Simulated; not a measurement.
# Band gap of BiPO4 (P2_1/m) from density functionals to GW, part 2 of 2

What gap does each level of theory give for BiPO4 (P2_1/m), and in what time?

Density functionals, hybrids and G0W0, plane waves, PAW. Known limits of the many-body steps: finite bands, screening cutoff and k mesh; no spin-orbit coupling in G0W0.

So far. Step 4 (r2SCAN+SOC on the 6×4×6 mesh): Over mesh and listed points the gap is 3.859 eV, from k = (0.000, 0.450, 0.500) to k = (0.000, 0.000, 0.500). The least direct gap found is 3.980 eV, at k = (0.000, 0.450, 0.500). On the 6×4×6 mesh alone the same run gives 3.866 eV, so that mesh misses an edge of r2SCAN+SOC: 3.866 − 3.859 = +0.007 eV.

In doubt: masses and optical values from hybrid runs of this build are listed as unsure (steps 8, 9), which bears on the screening that GW takes from such a start.

### Step 6. PBE0 on the 4×2×4 mesh

PBE0 mixes in a quarter of exact exchange at all distances.

This step: DFT, PBE0, plane waves, PAW; PAW set soft_1.

Contents of input.yaml:

```yaml
crystal:
  lattice:
    - [4.709, 0.0, 0.0]
    - [0.0, 7.073, 0.0]
    - [-0.5294454425, 0.0, 4.8421409029]
  atoms:
    - { symbol: Bi, position: [0.1649166619, 0.75, 0.1375081822] }
    - { symbol: Bi, position: [0.8350833381, 0.25, 0.8624918178] }
    - { symbol: P, position: [0.3079813141, 0.25, 0.3742077107] }
    - { symbol: P, position: [0.6920186859, 0.75, 0.6257922893] }
    - { symbol: O, position: [0.2369304934, 0.25, 0.6770108465] }
    - { symbol: O, position: [0.7630695066, 0.75, 0.3229891535] }
    - { symbol: O, position: [0.365178234, 0.75, 0.6061505741] }
    - { symbol: O, position: [0.634821766, 0.25, 0.3938494259] }
    - { symbol: O, position: [0.1753072584, 0.4203437256, 0.2096047843] }
    - { symbol: O, position: [0.8246927416, 0.9203437256, 0.7903952157] }
    - { symbol: O, position: [0.8246927416, 0.5796562744, 0.7903952157] }
    - { symbol: O, position: [0.1753072584, 0.0796562744, 0.2096047843] }
kpoints:
  mp_grid: { grid: [4, 2, 4] }
  band_path:
    path:
      - [0.0, 0.0, 0.0]
      - [0.0, 0.5, 0.0]
      - [0.0, 0.5, 0.5]
      - [0.0, 0.0, 0.5]
      - [-0.5, 0.0, 0.5]
      - [-0.5, 0.5, 0.5]
      - [-0.5, 0.5, 0.0]
      - [-0.5, 0.0, 0.0]
      - [0.0, 0.45, 0.5]
    npoints: 1
hamiltonian:
  xc: pbe0
  pseudopotentials: { kind: paw, paw: { folder: soft_1 } }
scf:
  occupations: { method: fixed }
  n_extra_bands: 8
output:
  eigenvalues: true
```

Started as:

```
> dft run input.yaml --threads 3 --pin off --max-ram 92160MiB --backend cuda --events-out ev --progress --plain --runs-dir out --devices 1 --max-vram 13GiB
```

Numbers of over 12 decimals in the logs are rounded to 6 here.

What it wrote:

```text
[...]
GPUs: using 1 of 1 available (devices: 1).
[...]
GPU FFT provider: cuFFT
GPU libraries: cuBLAS 13.8.2, cuFFT 12.4.0, cuSOLVER 12.3.4
Crystal: 12 atoms, lattice volume = 161.276 Å³
Basis set: ecut = 420 eV, 3135 PW (Γ)
Bands: 52, of which v1, the nominal top of the filled ones, is band 44 counted from 1 (43 counted from 0)
Symmetry: 4 space group operations
[...]
k-points: 20 of 32
[...]
Fermi energy:    5.307421 eV
[...]
--- Band table (eV; the first three rows and the last of 20) ---
  k-point 0: bands = [... 40 lower, 3.7886, 3.8426, 3.9308, 4.2796, 12.3790, 12.9163, 13.5483, 13.7446, ... 4 higher]
  k-point 1: bands = [... 40 lower, 4.0117, 4.1587, 4.2557, 4.2627, 12.1643, 12.6880, 13.1706, 13.1926, ... 4 higher]
  k-point 2: bands = [... 40 lower, 4.3278, 4.4821, 4.9037, 5.0042, 11.2778, 12.1217, 12.8452, 13.1406, ... 4 higher]
  k-point 19: bands = [... 40 lower, 4.5118, 4.5118, 4.8123, 4.8123, 12.3422, 12.3422, 12.7465, 12.7465, ... 4 higher]
[key lines of the parts left out:]
Free energy (F): -30854.022781 eV
```

The job ended after 35 s (1 × NVIDIA H100 80GB HBM3 (shared by 6 runs) with 3 threads of AMD EPYC 7R13 (Zen 3), shared host; peak memory 1.5 GiB; 49 s of CPU time).

Numbers from this step:

```
gap                     : 5.968 eV
valence top at          : k = (0.000, 0.450, 0.500)
conduction bottom at    : B
least direct gap        : 6.274 eV
exact-exchange fraction : 0.25
```

Over mesh and listed points the gap is 5.968 eV, from k = (0.000, 0.450, 0.500) to k = (0.000, 0.000, 0.500). The least direct gap found is 6.274 eV, at k = (0.000, 0.000, 0.500). On the 4×2×4 mesh alone the same run gives 5.970 eV, so that mesh misses an edge of PBE0: 5.970 − 5.968 = +0.002 eV. PBE0 against HSE06: 5.968 − 5.249 = +0.719 eV, with the same mesh, files and cutoff, and both edges at the same k points.

### Step 7. G0W0@r2SCAN, 4×2×4 mesh, 884 empty bands, screening to 180 eV, PAW set soft_1 files

G0W0 replaces the xc potential by a self-energy built once from the orbitals of the start. Levels are corrected in the window of bands that the input names, at points of the mesh.

This step: G0W0 on r2SCAN, plane waves, PAW; PAW set soft_1.

Changes to input.yaml since step 6:

```diff
@@ -20,16 +20,4 @@
   mp_grid: { grid: [4, 2, 4] }
-  band_path:
-    path:
-      - [0.0, 0.0, 0.0]
-      - [0.0, 0.5, 0.0]
-      - [0.0, 0.5, 0.5]
-      - [0.0, 0.0, 0.5]
-      - [-0.5, 0.0, 0.5]
-      - [-0.5, 0.5, 0.5]
-      - [-0.5, 0.5, 0.0]
-      - [-0.5, 0.0, 0.0]
-      - [0.0, 0.45, 0.5]
-    npoints: 1
 hamiltonian:
-  xc: pbe0
+  xc: r2scan
   pseudopotentials: { kind: paw, paw: { folder: soft_1 } }
@@ -37,4 +25,7 @@
   occupations: { method: fixed }
-  n_extra_bands: 8
-output:
-  eigenvalues: true
+gw:
+  n_empty_bands: 884
+  ecut_chi: 180.0
+  qp_bands: [v4, c4]
+  qp_kpoints: band_edges
+  screening: { model: contour_deformation }
```

What it wrote:

```text
GPUs: using 1 of 1 available (devices: 1).
[...]
GPU FFT provider: cuFFT
GPU libraries: cuBLAS 13.8.2, cuFFT 12.4.0, cuSOLVER 12.3.4
Crystal: 12 atoms, lattice volume = 161.276 Å³
Basis set: ecut = 500 eV, 4095 PW (Γ), exchange–correlation on 144×216×144 points (64 copies of the dense FFT grid, shifted against one another)
Bands: 56, of which v1, the nominal top of the filled ones, is band 44 counted from 1 (43 counted from 0)
[...]
2    48     12.4785   -10.5919    -3.9790   -15.3733  0.8244    13.2869    13.2809  root
[...]
19    45     11.7381   -10.7503    -3.6932   -15.1724  0.8310    12.4713    12.4670  root
    19    46     11.7381   -10.7503    -3.6932   -15.1724  0.8310    12.4713    12.4670  root
    19    47     12.1166   -11.2791    -3.8121   -15.8897  0.8260    12.9208    12.9152  root
    19    48     12.1166   -11.2791    -3.8121   -15.8897  0.8260    12.9208    12.9152  root
[key lines of the parts left out:]
SCF converged after 9 iterations
Free energy (F): -30897.932226 eV
Fermi energy:    6.237517 eV
```

Wall time 2 min (1 × NVIDIA H100 80GB HBM3 (shared by 6 runs) with 3 threads); peak memory 4.6 GiB.

This step gave:

```
bands summed                                    : 928
RPA ε∞ on this mesh (eigenvalues)               : 3.358, 3.647, 3.770
plane waves in the screening matrix             : 883
G0W0 gap over the corrected points              : 5.824 eV
k of the valence top                            : 0, -0.5, -0.5
k of the conduction bottom                      : 0, 0, -0.5
starting gap on the mesh                        : 4.503 eV
Z at the valence top                            : 0.7908
Z at the conduction bottom                      : 0.8415
least direct G0W0 gap over the corrected points : 6.112 eV
```

Over 15 of 20 irreducible mesh points the G0W0 gap is 5.824 eV, from k = (0.000, -0.500, -0.500) to k = (0.000, 0.000, -0.500). The r2SCAN gap of this run on the mesh is 4.503 eV. The two states that bound the G0W0 gap lie that far apart at the start, so the correction of the gap is 5.824 − 4.503 = +1.321 eV.

### Step 8. G0W0@HSE06, 4×2×4 mesh, 884 empty bands, screening to 180 eV, PAW set soft_1 files

This step: G0W0 on HSE06, plane waves, PAW; PAW set soft_1.

Changes to input.yaml since step 7:

```diff
@@ -21,3 +21,3 @@
 hamiltonian:
-  xc: r2scan
+  xc: hse06
   pseudopotentials: { kind: paw, paw: { folder: soft_1 } }
```

What it wrote:

```text
GPUs: using 1 of 1 available (devices: 1).
[...]
GPU FFT provider: cuFFT
GPU libraries: cuBLAS 13.8.2, cuFFT 12.4.0, cuSOLVER 12.3.4
Crystal: 12 atoms, lattice volume = 161.276 Å³
Basis set: ecut = 420 eV, 3135 PW (Γ)
Bands: 56, of which v1, the nominal top of the filled ones, is band 44 counted from 1 (43 counted from 0)
Symmetry: 4 space group operations
[...]
k-points: 20 of 32
[...]
2    47     12.4812   -10.4940    -3.6554   -14.7386  0.8437    13.0728    13.0705  root
     2    48     12.7694   -10.3501    -3.8557   -14.8443  0.8403    13.4110    13.4080  root
[...]
19    45     11.9791   -10.4862    -3.6182   -14.7021  0.8462    12.5792    12.5769  root
    19    46     11.9791   -10.4862    -3.6182   -14.7021  0.8462    12.5792    12.5769  root
    19    47     12.3782   -11.0584    -3.6988   -15.4100  0.8414    13.0340    13.0311  root
    19    48     12.3782   -11.0584    -3.6988   -15.4100  0.8414    13.0340    13.0311  root
[key lines of the parts left out:]
Free energy (F): -30859.111312 eV
Fermi energy:    5.682717 eV
```

It took 4.9 min on 1 × NVIDIA H100 80GB HBM3 (shared by 6 runs) with 3 threads; peak memory 4.6 GiB; 6.6 min of CPU time.

This step gave:

```
bands summed                                    : 928
RPA ε∞ on this mesh (eigenvalues)               : 3.068, 3.301, 3.428
plane waves in the screening matrix             : 883
G0W0 gap over the corrected points              : 6.181 eV
k of the valence top                            : 0, -0.5, -0.5
k of the conduction bottom                      : 0, 0, -0.5
starting gap on the mesh                        : 5.251 eV
Z at the valence top                            : 0.8104
Z at the conduction bottom                      : 0.8549
least direct G0W0 gap over the corrected points : 6.482 eV
```

Over 14 of 20 irreducible mesh points the G0W0 gap is 6.181 eV, from k = (0.000, -0.500, -0.500) to k = (0.000, 0.000, -0.500). The HSE06 gap of this run on the mesh is 5.251 eV. The two states that bound the G0W0 gap lie that far apart at the start, so the correction of the gap is 6.181 − 5.251 = +0.930 eV. G0W0@HSE06 against G0W0@r2SCAN with 928 bands: 6.181 − 5.824 = +0.357 eV. The runs also differ in plane-wave cutoff (500 eV and 420 eV), so how much of this comes from the start alone is not known.

### Step 9. G0W0@PBE0, 4×2×4 mesh, 884 empty bands, screening to 180 eV, PAW set soft_1 files

This step: G0W0 on PBE0, plane waves, PAW; PAW set soft_1.

Changes to input.yaml since step 8:

```diff
@@ -21,3 +21,3 @@
 hamiltonian:
-  xc: hse06
+  xc: pbe0
   pseudopotentials: { kind: paw, paw: { folder: soft_1 } }
```

What it wrote:

```text
GPUs: using 1 of 1 available (devices: 1).
[...]
GPU FFT provider: cuFFT
GPU libraries: cuBLAS 13.8.2, cuFFT 12.4.0, cuSOLVER 12.3.4
Crystal: 12 atoms, lattice volume = 161.276 Å³
Basis set: ecut = 420 eV, 3135 PW (Γ)
Bands: 56, of which v1, the nominal top of the filled ones, is band 44 counted from 1 (43 counted from 0)
Symmetry: 4 space group operations
[...]
k-points: 20 of 32
[...]
2    47     12.8452   -10.4653    -3.5553   -14.3435  0.8526    13.1687    13.1681  root
     2    48     13.1406   -10.3273    -3.7476   -14.4450  0.8497    13.5115    13.5107  root
[...]
19    45     12.3422   -10.4611    -3.5220   -14.3125  0.8548    12.6721    12.6715  root
    19    46     12.3422   -10.4611    -3.5220   -14.3125  0.8548    12.6721    12.6715  root
    19    47     12.7465   -11.0380    -3.5975   -15.0190  0.8505    13.1308    13.1300  root
    19    48     12.7465   -11.0380    -3.5975   -15.0190  0.8505    13.1308    13.1300  root
[key lines of the parts left out:]
Free energy (F): -30854.022781 eV
Fermi energy:    5.307409 eV
```

It took 5.4 min on 1 × NVIDIA H100 80GB HBM3 (shared by 6 runs) with 3 threads; peak memory 4.6 GiB; 7.2 min of CPU time.

This step gave:

```yaml
bands_summed: 928
rpa_eps_infinity_on_this_mesh_eigenvalues: 2.932, 3.129, 3.260
plane_waves_in_the_screening_matrix: 883
g0w0_gap_over_the_corrected_points: 6.381 eV
k_of_the_valence_top: 0, -0.5, -0.5
k_of_the_conduction_bottom: 0, 0, -0.5
starting_gap_on_the_mesh: 5.970 eV
z_at_the_valence_top: 0.8203
z_at_the_conduction_bottom: 0.8628
least_direct_g0w0_gap_over_the_corrected_points: 6.687 eV
```

Over 14 of 20 irreducible mesh points the G0W0 gap is 6.381 eV, from k = (0.000, -0.500, -0.500) to k = (0.000, 0.000, -0.500). The PBE0 gap of this run on the mesh is 5.970 eV. The two states that bound the G0W0 gap lie that far apart at the start, so the correction of the gap is 6.381 − 5.970 = +0.411 eV. G0W0@PBE0 against G0W0@HSE06 with 928 bands: 6.381 − 6.181 = +0.200 eV, with the same mesh, files and cutoffs, and both edges at the same k points.

### Step 10. The ladder

Each gap is the least one over the points named; times are wall times on shared hosts, not benchmarks. A G0W0 time includes the run's own self-consistent start. Runs with listed points see these and the mesh alone, so an edge that moves elsewhere is missed. Rows marked * are further runs, not shown as steps, whose inputs differ from the G0W0 step on the same start in the columns given; solver thresholds can differ too. Symmetry makes (0.000, 0.000, 0.500) and (0.000, 0.000, -0.500) one point.

| level | mesh | files, cutoff | bands summed, screening | points | gap (eV) | valence top | conduction bottom | least direct gap (eV) | time |
| --- | --- | --- | --- | --- | --- | --- | --- | --- | --- |
| LDA | 6×4×6 | soft_1 PAW, 420 eV | - | mesh and listed points | 3.858 | (0.000, 0.450, 0.500) | (0.000, 0.000, 0.500) | 4.123 | 16 s |
| r2SCAN | 6×4×6 | soft_1 PAW, 500 eV | - | mesh and path | 4.503 | (0.000, 0.450, 0.500) | (0.000, 0.000, 0.500) | 4.773 | 19 s |
| r2SCAN+SOC | 6×4×6 | soft_1 PAW, 500 eV | - | mesh and listed points | 3.859 | (0.000, 0.450, 0.500) | (0.000, 0.000, 0.500) | 3.980 | 32 s |
| HSE06 | 4×2×4 | soft_1 PAW, 420 eV | - | mesh and listed points | 5.249 | (0.000, 0.450, 0.500) | (0.000, 0.000, 0.500) | 5.550 | 56 s |
| PBE0 | 4×2×4 | soft_1 PAW, 420 eV | - | mesh and listed points | 5.968 | (0.000, 0.450, 0.500) | (0.000, 0.000, 0.500) | 6.274 | 35 s |
| G0W0@r2SCAN* | 4×2×4 | soft_1 PAW, 500 eV | 189, 54 eV | 15 of 20 irreducible mesh points | 5.619 | (0.000, -0.500, -0.500) | (0.000, 0.000, -0.500) | 5.936 | 35 s |
| G0W0@r2SCAN* | 4×2×4 | soft_1 PAW, 500 eV | 455, 108 eV | 15 of 20 irreducible mesh points | 5.648 | (0.000, -0.500, -0.500) | (0.000, 0.000, -0.500) | 5.953 | 75 s |
| G0W0@r2SCAN | 4×2×4 | soft_1 PAW, 500 eV | 928, 180 eV | 15 of 20 irreducible mesh points | 5.824 | (0.000, -0.500, -0.500) | (0.000, 0.000, -0.500) | 6.112 | 2 min |
| G0W0@r2SCAN* | 2×2×2 | soft_1 PAW, 500 eV | 455, 108 eV | all 8 irreducible mesh points | 5.680 | (0.000, -0.500, -0.500) | (0.000, 0.000, -0.500) | 5.995 | 20 s |
| G0W0@HSE06 | 4×2×4 | soft_1 PAW, 420 eV | 928, 180 eV | 14 of 20 irreducible mesh points | 6.181 | (0.000, -0.500, -0.500) | (0.000, 0.000, -0.500) | 6.482 | 4.9 min |
| G0W0@PBE0 | 4×2×4 | soft_1 PAW, 420 eV | 928, 180 eV | 14 of 20 irreducible mesh points | 6.381 | (0.000, -0.500, -0.500) | (0.000, 0.000, -0.500) | 6.687 | 5.4 min |

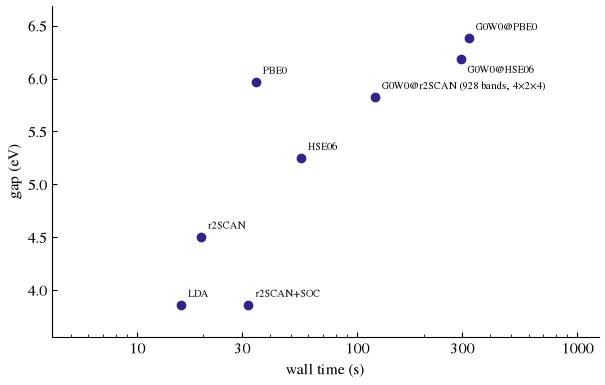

Gap against wall time for the runs shown as steps.

### Step 11. Results

```yaml
lda_over_mesh_and_listed_points: 3.858 eV
r2scan_over_mesh_and_path: 4.503 eV
r2scan_soc_over_mesh_and_listed_points: 3.859 eV
hse06_over_mesh_and_listed_points: 5.249 eV
pbe0_over_mesh_and_listed_points: 5.968 eV
g0w0_r2scan_928_bands_4x2x4_over_15_of_20_irreducible_mesh_points: 5.824 eV
g0w0_hse06_over_14_of_20_irreducible_mesh_points: 6.181 eV
g0w0_pbe0_over_14_of_20_irreducible_mesh_points: 6.381 eV
known_limits: finite bands, screening cutoff and k mesh; no spin-orbit coupling in G0W0
```

What this shows: The rows run from 3.858 eV (LDA) to 6.381 eV (G0W0@PBE0). They differ in mesh, plane-wave cutoff, bands and screening cutoff of G0W0 and the points over which the gap was sought as well as in level, so only pairs that share these are like for like. r2SCAN+SOC against r2SCAN: 3.859 − 4.503 = −0.644 eV, with the same mesh, set of files (read in its fully relativistic form for the spin-orbit run) and cutoff, and both edges at the same k points. The spin-orbit run sees mesh and listed points alone, so its gap is an upper bound: the coupling can move an edge off these points, and the change over the zone, its sign included where it is small, is not known. PBE0 against HSE06: 5.968 − 5.249 = +0.719 eV, with the same mesh, files and cutoff, and both edges at the same k points. G0W0@PBE0 against G0W0@HSE06 with 928 bands: 6.381 − 6.181 = +0.200 eV, with the same mesh, files and cutoffs, and both edges at the same k points. G0W0@r2SCAN (928 bands, 4×2×4) moves the gap of its own start on the mesh by 5.824 − 4.503 = +1.321 eV, between the same two levels. Over mesh and path, r2SCAN puts the valence top at k = (0.000, 0.450, 0.500), which is no corrected point. The start's gap on the mesh of the G0W0 run, 4.503 eV, is no wider than the 4.503 eV found there (the runs differ in mesh (6×4×6 and 4×2×4)), so it is not shown that this mesh misses an edge. Levels at other points were not corrected, so a lower G0W0 gap elsewhere in the zone is not ruled out. G0W0@HSE06 moves the gap of its own start on the mesh by 6.181 − 5.251 = +0.930 eV, between the same two levels. Over mesh and listed points, HSE06 puts the valence top at k = (0.000, 0.450, 0.500), where no G0W0 correction was computed. The G0W0 gap over the whole zone is therefore not known from this run; at its settings it can only be equal to or under the 6.181 eV found, and no correction is carried over from another point. For the start itself the gap is 5.249 eV over mesh and listed points and 5.251 eV on the mesh of the G0W0 run. G0W0@PBE0 moves the gap of its own start on the mesh by 6.381 − 5.970 = +0.411 eV, between the same two levels. Over mesh and listed points, PBE0 puts the valence top at k = (0.000, 0.450, 0.500), where no G0W0 correction was computed. The G0W0 gap over the whole zone is therefore not known from this run; at its settings it can only be equal to or under the 6.381 eV found, and no correction is carried over from another point. For the start itself the gap is 5.968 eV over mesh and listed points and 5.970 eV on the mesh of the G0W0 run. What spin-orbit coupling does to the G0W0 levels was not computed, so no sum with the G0W0 gap is formed. For G0W0@r2SCAN: from 189 bands and 54 eV to 928 bands and 180 eV the gap moves by 5.824 − 5.619 = +0.205 eV (rung by rung 5.619, 5.648, 5.824 eV); bands and screening cutoff rise together, so their parts are not told apart. A line in one over the bands through the two highest rungs gives 5.824 + (5.824 − 5.648) × 455 / (928 − 455) = 5.993 eV, and through the pair below 5.648 + (5.648 − 5.619) × 189 / (455 − 189) = 5.669 eV. The two differ by 0.324 eV, not under the 0.030 eV asked, so the law does not hold well over these rungs and the limit is not known. The other G0W0 rows are shown at one basis each (928 bands), so their distance from the limit is not known here. With the 2×2×2 mesh in place of the 4×2×4 mesh and all else as in the G0W0@r2SCAN row with 455 bands, the gap differs by 5.680 − 5.648 = +0.032 eV, and that of the start by 4.497 − 4.503 = −0.006 eV. The G0W0 runs are scalar-relativistic. G0W0@r2SCAN runs of this series with other atomic data on the same mesh, not shown as steps, give 5.890 eV (hard PAW, 1050 eV, 1362 bands, screening to 234 eV); where bands and cutoffs differ too, the part of the files is not isolated.

[Paths, hosts, dates, memory and timing lines, banners, echoed tables and standing remarks are left out of the program output.]

[Logs are printed without paths, hosts, clocks, repeated set-up lines and the standing remarks that a program may print on its own settings, such as how far it seeks lower states.]

[Runs of the session that timed out or met a known fault of the program may be left out.]

[Cells called generated may have been cut or substituted from an entry of the Crystallography Open Database or the Materials Project.]

[Hosts, paths, dates, database ids (printed as entryN), source tags and the programs' standing remarks are cut or masked in the printed files.]

[Where an RPA ε∞ is given, it is that of the G0W0 mesh and is not shown converged in it. Names of k-points follow the symmetry that the program found, which can be lower than the space group named. Band edges on a path are those of the sampled points; other points can move an edge, and change direct to indirect where valleys lie close.]

[Hybrid gaps are those of their k-mesh and are not shown converged in it.]
